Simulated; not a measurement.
# Charge state +2 of Sb_Mg in MgF2 (P4_2/mnm), part 2 of 2

Aim: the structure, spin and electronic states of Sb_Mg in MgF2 (P4_2/mnm) with charge +2. The model is a cell of 72 host atoms with 1 Mg taken out and 1 Sb put in.

Plane-wave PAW DFT, PBEsol; relaxation and single points of a defect supercell at fixed charge in a uniform background.

So far: Set-up; Relaxation, PBEsol.

**3. Single point**

Level of this step: plane-wave PAW DFT, PBEsol; single point of a charged defect supercell on the structure relaxed with PBEsol; PAW set soft_1.

Defect states can disperse in a cell of this size, so the energy is taken again at a 2×2×2 shifted mesh, on the relaxed structure. This run also reports how far each state near the gap is spread, and the spin density at the nuclei.

The sampling is now a 2×2×2 shifted mesh.

Contents of qp2_M1.point/input.yaml:

```yaml
crystal:
  checkpoint: "../qp2_M1.relax.run"
  host: checkpoint
total_charge: 2
basis:
  ecutwfc: 420
  xc_grid: 2
hamiltonian:
  xc: pbesol
  pseudopotentials: { kind: paw, paw: { folder: soft_1 }, xc_functional: pbe }
kpoints:
  mp_grid: { grid: [2, 2, 2], shift: [0.5, 0.5, 0.5] }
magnetization:
  spin_polarized: true
  initial_magnetization: 1
  spin_locking: { lock_magnetization: hard }
scf:
  occupations: { method: fermi_dirac, width: 0.01 }
  max_iter: 100
output:
  forces: true
  eigenvalues: true
  charged_corrections:
    epsilon: [2.03, 2.03, 2.06]
    static_epsilon: [5.73, 5.73, 4.84]
    defect_position: [0.5, 0.5, 0.666667]
  eigenstates: { localisation: true }
  populations: true
  efg: {}
checkpoint:
  read: "../qp2_M1.relax.run"
  write: "../qp2_M1.point.run"
  compress: false
  write_wavefunctions: false
  write_every: 100000
```

The run is started by

```console
$ dft run input.yaml --threads 4 --pin off --max-ram 15073MiB --backend cpu --events-out ev --progress --plain --runs-dir out
```

Numbers of over 12 decimals in the logs are rounded to 6 here.

Output:

```text
[...]
crystal.checkpoint: the structure is that of <dir>, a `relax` run, at its step 5: its result, under pbesol at a charge of 2 e; 72 atoms read, 0 with a starting moment; crystal.structure_sha256 for this input is
Sb: output.efg is read without spin–orbit coupling, which moves field gradients at and beside such atoms by some per cent and up to a factor of two; PAW files take it under magnetization.noncollinear and magnetization.spin_orbit
[...]
Crystal: 72 atoms, lattice volume = 791.292 Å³
Basis set: ecut = 420 eV, 15483 PW (Γ), exchange–correlation on 128×128×128 points (8 copies of the dense FFT grid, shifted against one another)
Bands: 362, of which v1, the nominal top of the filled ones, is band 290 counted from 1 (289 counted from 0)
Symmetry: 1 space group operations
[...]
k-points: 4 of 8 (time reversal used)
[...]
Stability of the state it starts from, as read at its close in the collinear treatment: not read negative (Ritz values of 1 − χ₀K, real part plus size of imaginary part, from 1.1 to 1.1, by its mixing steps under no symmetry); [...]
Starting moments: Σ|m| = 1 μB on 72 of 72 sites; this step starts from the density that it was given
[...]
iter 1 solved again at ethr=6.17e-8 eV; its pass at ethr=3.10e-3 eV (dr2=3.57e-4 eV) is discarded
[...]
SCF iter   4: F=-88931.467959 eV  HF=-88931.467959 eV  |F-HF|=2.05e-9  |Δ(HF+E_count)|=   1.52e-8  Δρ=7.19e-7 (↑7.19e-7 ↓5.49e-7)  dr2=5.56e-9  dr2_m=6.40e-10  M=1.000 μB ∫|m|=1.102 μB  ethr=1.39e-11  ⟨swp⟩=3.5  Hψ=6916  notcnv=0
SCF 1 converged in 4 iterations: F = -88931.467959 eV  dr2 = 5.56e-9
[...]
SCF converged after 4 iterations
Magnetization: 1.0000 μB (290.0000 up, 289.0000 down)
Absolute magnetization: 1.0548 μB (∫|ρ↑−ρ↓|, with the PAW one-centre terms)
[...]
Per-site moments (μB) at R_I (Å): [(1.6174906940349723e-5, 0.818657), (3.7230445913305278e-6, 0.812677), (0.000686895, 0.815514), [... 69 left out ...]
Free energy (F): -88931.467959 eV
[...]
Internal energy: -88931.467959 eV  (E = F + TS)
E sigma→0 (E₀):  -88931.467959 eV
Fermi energy:    4.351652 (↑ 6.464321, ↓ 3.564855) eV
[...]
--- Forces (eV/Å), atoms counted from 1 ---
  atom   1  Mg     0.00037162     0.00028565     0.00004781
  atom   2  Mg    -0.00025344    -0.00014427    -0.00074510
  [... 12 atoms left out ...]
  atom  15  F      0.00474900     0.00392899     0.00038626
  [... 12 atoms left out ...]
  atom  28  F     -0.00003068     0.00031649     0.00168578
  [... 5 atoms left out ...]
  atom  34  F     -0.00068214     0.00034689    -0.00084032
  atom  35  F      0.00004133    -0.00067131     0.00025765
  [... 12 atoms left out ...]
  atom  48  F     -0.00056945     0.00035543     0.00075046
  [... 5 atoms left out ...]
  atom  54  F     -0.00069074     0.00066355    -0.00089728
  [... 1 atom left out ...]
  atom  56  Mg     0.00039703    -0.00026060     0.00129396
  [... 5 atoms left out ...]
  atom  62  Mg     0.00023421    -0.00027476    -0.00122714
  [... 5 atoms left out ...]
  atom  68  Sb    -0.00124170     0.00101401     0.00010697
  [... 2 atoms left out ...]
  atom  71  F     -0.00365063    -0.00434258    -0.00005864
  [... 1 atom left out ...]
  max |Σ_I F_I| component: 9.65e-6 eV/Å
--- PAW observables at the nuclei: V_zz in 10²¹ V/m², potentials from the cell's mean, atoms counted from 1 ---
  [... 28 lines on atoms farther from the defect left out ...]
  atom  15  F  V_zz =   +11.517623   η = 0.4752   by run symmetry: allowed
            electrostatic potential = -733.954794 V   contact ρ = 3117.283740 e/Å³   contact ρ_s (e/Å³): all electrons +0.879853, valence +1.103763
  [... 24 lines on atoms farther from the defect left out ...]
  atom  28  F  V_zz =   +10.338054   η = 0.7114   by run symmetry: allowed
[...]
atom  34  F  V_zz =   +10.337556   η = 0.7113   by run symmetry: allowed
[...]
atom  35  F  V_zz =    -3.946624   η = 0.3072   by run symmetry: allowed
[...]
atom  48  F  V_zz =   +10.663396   η = 0.6775   by run symmetry: allowed
[...]
atom  54  F  V_zz =   +10.664534   η = 0.6773   by run symmetry: allowed
[...]
atom  56  Mg V_zz =    -0.757492   η = 0.6727   by run symmetry: allowed
[...]
atom  62  Mg V_zz =    -0.756892   η = 0.6730   by run symmetry: allowed
[...]
atom  68  Sb V_zz =    +6.405957   η = 0.4000   by run symmetry: allowed
[...]
atom  71  F  V_zz =   +11.519670   η = 0.4750   by run symmetry: allowed
[...]
F Makov-Payne    = n/a  (the rows are of the electrons' constant alone; dft place-levels tells what screens the charge)
[...]
--- Band table (eV; the first three rows and the last of 8) ---
[...]
[... further k-points left out ...]
--- Löwdin populations: 72 sites ---
  site symbol       q [e]    m [muB]
     0     Mg      8.3403    -0.0000
     1     Mg      8.3386    -0.0000
  [... 12 atoms left out ...]
    14      F      7.5651     0.0874
  [... 12 atoms left out ...]
    27      F      7.5665     0.0907
  [... 5 atoms left out ...]
    33      F      7.5666     0.0907
    34      F      7.7693     0.0011
  [... 12 atoms left out ...]
    47      F      7.5665     0.0811
  [... 5 atoms left out ...]
    53      F      7.5665     0.0811
  [... 1 atom left out ...]
    55     Mg      8.3396     0.0028
  [... 5 atoms left out ...]
    61     Mg      8.3396     0.0028
  [... 5 atoms left out ...]
    67     Sb     12.8973     0.4246
  [... 2 atoms left out ...]
    70      F      7.5651     0.0874
  [... 1 atom left out ...]
  spilling = 0.004231 (of n_electrons = 579.000000)
```

The job ended after 3.4 min (4 threads of Arm Neoverse V1, shared host; peak memory 5.4 GiB; 13 min of CPU time).

Reading the cycles: dr2 is the Hartree energy of the density residual (eV), the measure of convergence; HF is the Harris–Foulkes estimate of the energy, which meets the free energy F at convergence.

Under PBEsol at a 2×2×2 shifted mesh the largest force component on this structure is 0.00 eV/Å.

States next to the filling edge at the first k-point, on the run's own zero (eigenstates.tsv). The participation number counts the atoms that a state is spread over, of 72; bands count from 0.

```
spin  band  energy (eV)  occupation  participation  largest share on  share
down   283        2.259        1.00           14.5               F40   0.16
down   284        2.281        1.00           14.8               F24   0.19
down   285        2.316        1.00           30.7               F69   0.05
down   286        2.366        1.00           18.2                F6   0.10
down   287        2.410        1.00           16.7               F58   0.10
down   288        2.557        1.00           28.2               F58   0.06
down   289        4.570        0.00            6.3              Sb68   0.31
down   290        9.186        0.00            5.2              Sb68   0.39
down   291        9.814        0.00           11.3              Sb68   0.23
down   292       10.162        0.00           12.4              Sb68   0.22
down   293       10.585        0.00           21.6              Sb68   0.17
  up   284        2.279        1.00           14.3               F24   0.20
  up   285        2.313        1.00           30.6               F69   0.05
  up   286        2.366        1.00           18.2                F6   0.10
  up   287        2.407        1.00           16.6               F58   0.10
  up   288        2.555        1.00           28.0               F24   0.06
  up   289        4.135        1.00            6.4              Sb68   0.30
  up   290        8.801        0.00            4.8              Sb68   0.40
  up   291        9.569        0.00            7.2              Sb68   0.30
  up   292        9.954        0.00            9.7              Sb68   0.26
  up   293       10.458        0.00           38.5              Sb68   0.11
  up   294       11.486        0.00           56.4               F41   0.02
```

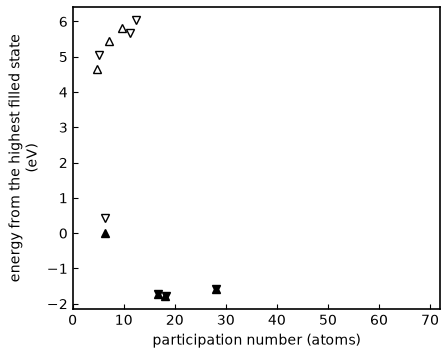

States next to the filling edge at the first k-point: energy against spread. Filled marks are occupied, open marks empty; triangles up and down are the spins.

Under PBEsol at the first k-point of a 2×2×2 shifted mesh, the highest filled state is spin up, spread over 6 of 72 atoms, and the lowest empty one, 0.44 eV above it, is spin down, spread over 6 of 72 atoms.

Valence electrons by atom (Löwdin), nearest atoms first, with the excess over far atoms of the same element, which can also hold differences between inequivalent host sites (the log counts sites from 0):

```
atom  distance from the centre (Å)  electrons  excess
Sb68                          0.03     12.897       -
 F48                          2.03      7.566  -0.206
 F15                          2.03      7.565  -0.208
 F54                          2.03      7.566  -0.206
 F71                          2.03      7.565  -0.208
 F28                          2.07      7.567  -0.206
 F34                          2.07      7.567  -0.206
Mg62                          3.18      8.340   0.000
```

The largest moments in the atoms' spheres: Sb68 0.16, F28 0.10, F34 0.10, F15 0.09, F71 0.09, F48 0.09 μB.

Isotropic hyperfine couplings from the contact spin densities (Fermi contact term with core polarisation, no dipolar part), the largest:

```
atom  isotope  distance from the centre (Å)  contact spin density (e/Å³)  A (MHz)
Sb68    121Sb                          0.03                          119  19018.4
 F15      19F                          2.03                        0.880    548.6
 F71      19F                          2.03                        0.879    548.3
 F34      19F                          2.07                        0.810    505.0
 F28      19F                          2.07                        0.810    504.9
 F48      19F                          2.03                        0.736    458.7
 F54      19F                          2.03                        0.735    458.5
 F17      19F                          4.57                       0.0214     13.3
 F69      19F                          4.57                       0.0214     13.3
 F21      19F                          4.65                      0.00714      4.5
```

From the caveats of place-levels on the PBEsol run of this state at a 2×2×2 shifted mesh, each cut to its opening words:

- charge +2 (1 μB): it parts from the run at its places by a charge that spreads by about 2.2 Å along one vector (1.6 Å or more is wide), by its potential at epsilon [2.03, 2.03, [...]
- charge +2 (1 μB): its alignment with the host at atomic sites is doubtful: the mean over the far sites moves by +0.1248 eV from their farther parts to their nearer, more than [...]
- charge +2 (1 μB): its displacements don't fall off away from the defect: farther atoms stand 0.036 Å off the host's places
- charge +2 (1 μB): flagged: stability check not made

**4. Summary of results**

* charge: +2
* total moment: 1.00 μB, locked in the input
* energy gained in the first finished relaxation of this state as set up: 2.72 eV, from the randomly displaced start
* largest displacement from the ideal sites: 0.14 Å
* neighbours of Sb68: F 2.03, F 2.03, F 2.04, F 2.04, F 2.05, F 2.05 Å
* correction by place-levels, image charge and alignment (PBEsol): 2.12 eV
* move of Sb68 off its site: 0.03 Å
* highest filled state at the first k-point: spin up, spread over 6 of 72 atoms
* lowest empty state at the first k-point: 0.44 eV above it, spin down, spread over 6 of 72 atoms
* largest moment in an atom's sphere: 0.16 μB on Sb68
* largest contact hyperfine coupling: 19018 MHz (121Sb, Sb68)

In words: At charge +2 the cell relaxes by 2.72 eV from its start (a figure that depends in part on that start) in its first finished relaxation; after the last one (PBEsol) atoms stand up to 0.14 Å from the ideal sites; at the first k-point the highest filled state is spread over 6 of 72 atoms and the lowest empty one lies 0.44 eV above it. place-levels (PBEsol) holds charge +2 at 1 μB, and puts (+2/+1) at 0.56 eV above the valence top, with a gap of 6.89 eV. The energy fell by 2.717 eV from the randomly displaced start; against the sites as typed, Mg67 ends farthest off, by 0.14 Å, once the mean shift is taken out. Against a neutral run at the same places, place-levels reads the difference in charge as wide (2.17 Å where it is widest against the cell, wide from 1.61 Å); the carrier so read can be that of either run. Keep in mind: PBEsol makes the gap too small and tends to spread out bound carriers; spin–orbit coupling, which can matter with heavy atoms, is left out.

[Logs are printed without paths, hosts, clocks, repeated set-up lines and the standing remarks that a program may print on its own settings, such as how far it seeks lower states.]

[Hosts, paths, dates, database ids (printed as entryN), source tags and the programs' standing remarks are cut or masked in the printed files.]

[A defect's name tells the site on which it was built; relaxed atoms can leave that site.]

[For some hosts the program warned that the k-mesh of the response run may be too coarse for force constants and the static dielectric constant; such warnings are not shown here.]
